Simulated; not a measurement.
**H₄MoN₂O₂: single points with varied inputs**

Aim: run H₄MoN₂O₂ under a spread of inputs, and see what each costs and gives.

Computed with an electronic-structure code, Gaussian basis. Level: the settings change from run to run.

1 further run of the same task is left out (for a known fault of the program). Runs told in other sessions of the task aren't counted.

## 1. The molecule

An earlier PBE0-D4 in a triple-zeta def2 set relaxation fixed the geometry. Mo takes a core potential in def2 sets; no spin-orbit term is included.

SMILES `[NH]=[Mo](=[NH])([OH])[OH]`, 9 atoms, charge 0, spin multiplicity 1.

Atoms are counted from 1 here; the program's logs count them from 0.

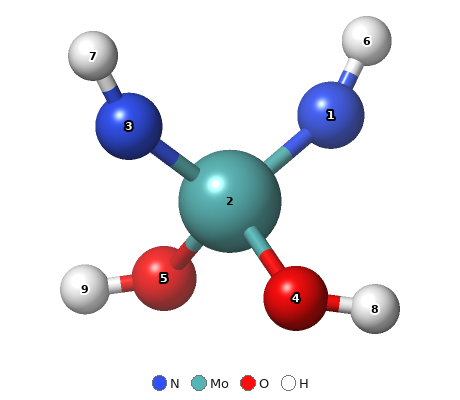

The geometry (nitrogen blue, molybdenum teal, oxygen red, hydrogen white); atoms are numbered from 1 in the order of the file.

## 2. r2SCAN0/def2-mTZVP

This run has unrestricted orbitals, D3(BJ) dispersion.

Input file in.yaml:

```yaml
crystal:
  periodic: [false, false, false]
  atoms:
    - {symbol: N, position_ang: [-0.620523, -0.102650, -1.529114]}
    - {symbol: Mo, position_ang: [-0.060788, -0.039638, 0.101252]}
    - {symbol: N, position_ang: [1.561612, 0.540477, 0.185526]}
    - {symbol: O, position_ang: [-0.079932, -1.786085, 0.829621]}
    - {symbol: O, position_ang: [-1.191616, 1.147173, 1.046610]}
    - {symbol: H, position_ang: [-0.533430, 0.016869, -2.528486]}
    - {symbol: H, position_ang: [2.426976, 0.885334, -0.205495]}
    - {symbol: H, position_ang: [-0.615774, -2.457830, 0.401194]}
    - {symbol: H, position_ang: [-0.798224, 1.750149, 1.681893]}
basis:
  gaussian: {orbitals: def2-mTZVP}
magnetization: {spin_polarized: true, initial_magnetization: 0}
hamiltonian: {xc: {name: r2SCAN0}, dispersion: d3bj}
```

Run with:

```sh
> dft run in.yaml --threads 4 --pin off --events-out ev --progress --plain --max-ram 10444MiB
```

Standard output:

```text
Warning: the engine holds no damping parameters fitted to this dispersion correction and functional, so the run takes those fitted to r2scan0 beside the three-body term, which d3bj leaves out (hamiltonian.dispersion, under Limitations)
Functional definition: r2SCAN0
  name "r2SCAN0"
  cite "Bursch, Neugebauer, Ehlert & Grimme, J. Chem. Phys. 156, 134105 (2022) doi:10.1063/5.0086040"
  cite "Furness, Kaplan, Ning, Perdew & Sun, J. Phys. Chem. Lett. 11, 8208 (2020) doi:10.1021/acs.jpclett.0c02405"
  cite "Furness, Kaplan, Ning, Perdew & Sun, J. Phys. Chem. Lett. 11, 9248 (2020) doi:10.1021/acs.jpclett.0c03077"
  parent r2scan
  parameter a = 0.25
  parameter k0 = 0.174
  parameter k1 = 0.065
  parameter a1 = 4.9479
  exchange = (1 - a)*r2scan_x(k0 = k0, k1 = k1, a1 = a1) + a*exact_x
  correlation = r2scan_c
1134 factors; their error is unknown
mean field evaluation 1: about -8972.4515 eV, gradient 8.0e1 eV
mean field evaluation 2: about -8839.8513 eV, gradient 2.0e2 eV
mean field evaluation 4: about -8992.8497 eV, gradient 1.9e1 eV
mean field evaluation 8: about -8994.2227 eV, gradient 3.7e-2 eV
mean field evaluation 16: about -8994.3002 eV, gradient 2.8e-4 eV
mean field -8994.30021653 eV, -330.5344364020 hartree, gradient 3.2e-5 eV, S^2 0.000000; 0 other end points of the search recorded, 0 dependent functions left out
reference -8994.30024119 eV, -330.5344373080 hartree; 24, 24 occupied and 107, 107 virtual orbitals, 1134 factors
Total energy: -8994.36820942 eV, -330.5369350943 hartree
```

Run time: 5.5 s. Hardware: 4 threads of Arm Neoverse V1, shared host; peak memory 0.5 GiB.

⟨S²⟩ 0.000.

## 3. rPW86-PBE/def2-TZVPD

Options: atoms shaken by 0.03 Å, a grid of angular degree 11, finite nuclei, a point charge of -1.00 e beside it, rVV10 dispersion, relativity set to none, the search for lower states set to full.

Input file in.yaml:

```yaml
crystal:
  periodic: [false, false, false]
  atoms:
    - {symbol: N, position_ang: [-0.615190, -0.098242, -1.530508]}
    - {symbol: Mo, position_ang: [-0.029020, 0.014449, 0.094353]}
    - {symbol: N, position_ang: [1.556583, 0.562740, 0.188529]}
    - {symbol: O, position_ang: [-0.046509, -1.790900, 0.836622]}
    - {symbol: O, position_ang: [-1.226339, 1.169313, 1.070862]}
    - {symbol: H, position_ang: [-0.584304, 0.010005, -2.545901]}
    - {symbol: H, position_ang: [2.406043, 0.889382, -0.164884]}
    - {symbol: H, position_ang: [-0.643101, -2.402639, 0.377289]}
    - {symbol: H, position_ang: [-0.793907, 1.697223, 1.642535]}
basis:
  gaussian: {orbitals: def2-TZVPD, final_grid: {core_spheres: 5, valence_spheres: 4, degree: 11}, nuclear_model: gaussian, point_charges: [{charge: -1.00, position_ang: [6.069, 0.916, -0.416]}]}
hamiltonian: {xc: {name: rPW86-PBE}, dispersion: rvv10, pseudopotentials: {relativity: none}}
scf: {lower_state_search: full}
output: {forces: true}
```

The command is unchanged.

Standard output, shortened:

```text
Functional definition: rPW86-PBE+rVV10
  name "rPW86-PBE+rVV10"
  cite "Murray, Lee & Langreth, J. Chem. Theory Comput. 5, 2754 (2009) doi:10.1021/ct900365q"
  cite "Perdew, Burke & Ernzerhof, Phys. Rev. Lett. 77, 3865 (1996) doi:10.1103/PhysRevLett.77.3865"
  cite "Vydrov & Van Voorhis, J. Chem. Phys. 133, 244103 (2010) doi:10.1063/1.3521275"
  cite "Sabatini, Gorni & de Gironcoli, Phys. Rev. B 87, 041108(R) (2013) doi:10.1103/PhysRevB.87.041108"
  parent "pbe"
[...]
1238 factors; their error is unknown
[...]
mean field -9014.56357527 eV, -331.2791011004 hartree, gradient 3.0e-5 eV, S^2 0.000000; 3 other end points of the search recorded, 0 dependent functions left out
[...]
reference -9014.56374353 eV, -331.2791072841 hartree; 24, 24 occupied and 206, 206 virtual orbitals, 1238 factors
Total energy: -9014.56374353 eV, -331.2791072841 hartree
Atom 0 at    -0.615190    -0.098242    -1.530508 Å, force    -0.547363     0.095209    -1.775699 eV/Å
Atom 1 at    -0.029020     0.014449     0.094353 Å, force    -2.808762    -2.056878     1.163399 eV/Å
Atom 2 at     1.556583     0.562740     0.188529 Å, force     1.119294     0.592162     0.707673 eV/Å
Atom 3 at    -0.046509    -1.790900     0.836622 Å, force     0.201121     0.126450     0.134134 eV/Å
Atom 4 at    -1.226339     1.169313     1.070862 Å, force    -2.629402    -2.611914    -2.932477 eV/Å
Atom 5 at    -0.584304     0.010005    -2.545901 Å, force     0.104754    -0.035759     0.179046 eV/Å
Atom 6 at     2.406043     0.889382    -0.164884 Å, force     2.263149     0.677137    -0.596181 eV/Å
Atom 7 at    -0.643101    -2.402639     0.377289 Å, force    -0.036126    -0.028125    -0.152522 eV/Å
Atom 8 at    -0.793907     1.697223     1.642535 Å, force     2.493895     3.215506     3.282116 eV/Å
Dipole moment:     0.536128     0.207449    -0.284878 e Å
```

It took 14 s on 4 threads of Arm Neoverse V1, shared host; peak memory 0.63 GiB.

Largest force 5.228 eV/Å, dipole 3.08 D.

## 4. RPA/x2c-TZVPPall

Options: correlated electrons set to all.

Input file in.yaml:

```yaml
crystal:
  periodic: [false, false, false]
  atoms:
    - {symbol: N, position_ang: [-0.620523, -0.102650, -1.529114]}
    - {symbol: Mo, position_ang: [-0.060788, -0.039638, 0.101252]}
    - {symbol: N, position_ang: [1.561612, 0.540477, 0.185526]}
    - {symbol: O, position_ang: [-0.079932, -1.786085, 0.829621]}
    - {symbol: O, position_ang: [-1.191616, 1.147173, 1.046610]}
    - {symbol: H, position_ang: [-0.533430, 0.016869, -2.528486]}
    - {symbol: H, position_ang: [2.426976, 0.885334, -0.205495]}
    - {symbol: H, position_ang: [-0.615774, -2.457830, 0.401194]}
    - {symbol: H, position_ang: [-0.798224, 1.750149, 1.681893]}
basis:
  gaussian: {orbitals: x2c-TZVPPall}
hamiltonian: {xc: {name: HF}}
correlation: {method: rpa, electrons: all}
```

The command is unchanged.

Standard output:

```text
Functional definition: HF
  name "HF"
  cite "Fock, Z. Phys. 61, 126 (1930) doi:10.1007/BF01340294"
  parent pbe
  exchange = exact_x
  correlation = 0
1686 factors; integrals over basis functions are off by at most 9.9e-4 eV
mean field evaluation 1: about -117200.7986 eV, gradient 8.2e1 eV
mean field evaluation 2: about -117200.9556 eV, gradient 8.2e1 eV
mean field evaluation 4: about -117211.6648 eV, gradient 1.6e1 eV
mean field evaluation 8: about -117212.1481 eV, gradient 1.3e0 eV
mean field evaluation 16: about -117212.1542 eV, gradient 2.5e-6 eV
mean field -117212.15424324 eV, -4307.4672191875 hartree, gradient 2.5e-6 eV, S^2 0.000000; 0 other end points of the search recorded, 0 dependent functions left out
reference -117212.15424324 eV, -4307.4672191875 hartree; 38, 38 occupied and 221, 221 virtual orbitals, 1686 factors
Total energy: -117263.66609377 eV, -4309.3602447786 hartree
Relativity: scalar
```

It took 12 s on 4 threads of Arm Neoverse V1, shared host; peak memory 0.81 GiB.

## 5. rPW86-PBE/def2-TZVP

Set apart from the defaults: atoms shaken by 0.08 Å.

Input file in.yaml:

```yaml
crystal:
  periodic: [false, false, false]
  atoms:
    - {symbol: N, position_ang: [-0.561869, -0.135927, -1.559647]}
    - {symbol: Mo, position_ang: [-0.056294, -0.236209, 0.101089]}
    - {symbol: N, position_ang: [1.542893, 0.490868, 0.151744]}
    - {symbol: O, position_ang: [-0.116651, -1.992564, 0.658258]}
    - {symbol: O, position_ang: [-1.180307, 1.125224, 1.026991]}
    - {symbol: H, position_ang: [-0.535731, 0.021575, -2.356749]}
    - {symbol: H, position_ang: [2.476601, 0.871952, -0.290947]}
    - {symbol: H, position_ang: [-0.748386, -2.566066, 0.469668]}
    - {symbol: H, position_ang: [-0.942330, 1.624352, 1.715794]}
basis:
  gaussian: {orbitals: def2-TZVP}
hamiltonian: {xc: {name: rPW86-PBE}}
output: {forces: true}
```

The command is unchanged.

Standard output, shortened:

```text
Functional definition: rPW86-PBE
  name "rPW86-PBE"
  cite "Murray, Lee & Langreth, J. Chem. Theory Comput. 5, 2754 (2009) doi:10.1021/ct900365q"
  cite "Perdew, Burke & Ernzerhof, Phys. Rev. Lett. 77, 3865 (1996) doi:10.1103/PhysRevLett.77.3865"
  parent pbe
[...]
1096 factors; their error is unknown
[...]
mean field -9016.86723440 eV, -331.3637590120 hartree, gradient 1.0e-5 eV, S^2 0.000000; 0 other end points of the search recorded, 0 dependent functions left out
[...]
reference -9016.86739988 eV, -331.3637650932 hartree; 24, 24 occupied and 164, 164 virtual orbitals, 1096 factors
Total energy: -9016.86739988 eV, -331.3637650932 hartree
Atom 0 at    -0.561869    -0.135927    -1.559647 Å, force    -1.178883    -3.725919    16.708702 eV/Å
Atom 1 at    -0.056294    -0.236209     0.101089 Å, force    -0.268990     4.543531    -0.390010 eV/Å
Atom 2 at     1.542893     0.490868     0.151744 Å, force     2.746968     0.036614    -0.533088 eV/Å
Atom 3 at    -0.116651    -1.992564     0.658258 Å, force     4.723655     2.232325     2.420514 eV/Å
Atom 4 at    -1.180307     1.125224     1.026991 Å, force    -1.509280    -4.362780    -4.854812 eV/Å
Atom 5 at    -0.535731     0.021575    -2.356749 Å, force     0.638051     3.413276   -17.148880 eV/Å
Atom 6 at     2.476601     0.871952    -0.290947 Å, force    -2.399870    -0.842170     1.004947 eV/Å
Atom 7 at    -0.748386    -2.566066     0.469668 Å, force    -4.610748    -4.407863    -1.532233 eV/Å
Atom 8 at    -0.942330     1.624352     1.715794 Å, force     1.859095     3.112987     4.324860 eV/Å
Dipole moment:     0.117741    -0.091388    -0.117412 e Å
```

It took 4.8 s on 4 threads of Arm Neoverse V1, shared host.

Largest force 17.497 eV/Å, dipole 0.91 D.

## 6. wB97M-V/def2-TZVPD

Set apart from the defaults: density fitting with def2-universal-jkfit.

Input file in.yaml:

```yaml
crystal:
  periodic: [false, false, false]
  atoms:
    - {symbol: N, position_ang: [-0.620523, -0.102650, -1.529114]}
    - {symbol: Mo, position_ang: [-0.060788, -0.039638, 0.101252]}
    - {symbol: N, position_ang: [1.561612, 0.540477, 0.185526]}
    - {symbol: O, position_ang: [-0.079932, -1.786085, 0.829621]}
    - {symbol: O, position_ang: [-1.191616, 1.147173, 1.046610]}
    - {symbol: H, position_ang: [-0.533430, 0.016869, -2.528486]}
    - {symbol: H, position_ang: [2.426976, 0.885334, -0.205495]}
    - {symbol: H, position_ang: [-0.615774, -2.457830, 0.401194]}
    - {symbol: H, position_ang: [-0.798224, 1.750149, 1.681893]}
basis:
  gaussian: {orbitals: def2-TZVPD, fitting: {mean_field: def2-universal-jkfit}}
hamiltonian: {xc: {name: wB97M-V}}
output: {forces: true}
```

The command is unchanged.

Standard output, shortened:

```text
Functional definition: wB97M-V
  name "wB97M-V"
  cite "Mardirossian & Head-Gordon, J. Chem. Phys. 144, 214110 (2016) doi:10.1063/1.4952647"
  cite "Becke, J. Chem. Phys. 107, 8554 (1997) doi:10.1063/1.475007"
  cite "Vydrov & Van Voorhis, J. Chem. Phys. 133, 244103 (2010) doi:10.1063/1.3521275"
  # Of w^i u^j: cxij and so on, Table III.
[...]
  gx(w, u) = 1 - cx + cx01*u + cx10*w
  gss(w, u) = css00 + css04*u^4 + css10*w + css20*w^2 + css43*w^4*u^3
  gos(w, u) = cos00 + cos10*w + (cos20 + cos21*u)*w^2 + (cos60 + cos61*u)*w^6
[...]
      + integral(e_c_pw_mod_opposite_spin*gos(b97_w_opposite, b97_u_opposite)) + vv10(b, c)
635 factors; integrals over basis functions are off by at most 1.2e0 eV
635 factors; integrals over basis functions are off by at most 2.7e-5 eV
[...]
Total energy: -8996.14796359 eV, -330.6023398539 hartree
Atom 0 at    -0.620523    -0.102650    -1.529114 Å, force     0.018426     0.012444     0.114876 eV/Å
Atom 1 at    -0.060788    -0.039638     0.101252 Å, force     0.194543     0.094459    -0.281192 eV/Å
Atom 2 at     1.561612     0.540477     0.185526 Å, force    -0.104551    -0.053879     0.007117 eV/Å
Atom 3 at    -0.079932    -1.786085     0.829621 Å, force     0.037044    -0.073031     0.097499 eV/Å
Atom 4 at    -1.191616     1.147173     1.046610 Å, force    -0.120712     0.032429     0.024332 eV/Å
Atom 5 at    -0.533430     0.016869    -2.528486 Å, force     0.019495     0.002028     0.010289 eV/Å
Atom 6 at     2.426976     0.885334    -0.205495 Å, force    -0.015890    -0.000526    -0.014009 eV/Å
Atom 7 at    -0.615774    -2.457830     0.401194 Å, force    -0.047270    -0.074264    -0.024693 eV/Å
Atom 8 at    -0.798224     1.750149     1.681893 Å, force     0.018917     0.060338     0.065781 eV/Å
Dipole moment:     0.180456     0.088272    -0.264581 e Å
```

Run time: 11 s. Hardware: 4 threads of Arm Neoverse V1, shared host; peak memory 0.74 GiB.

Largest force 0.355 eV/Å, dipole 1.60 D.

(Part 1 of 2 ends here.)
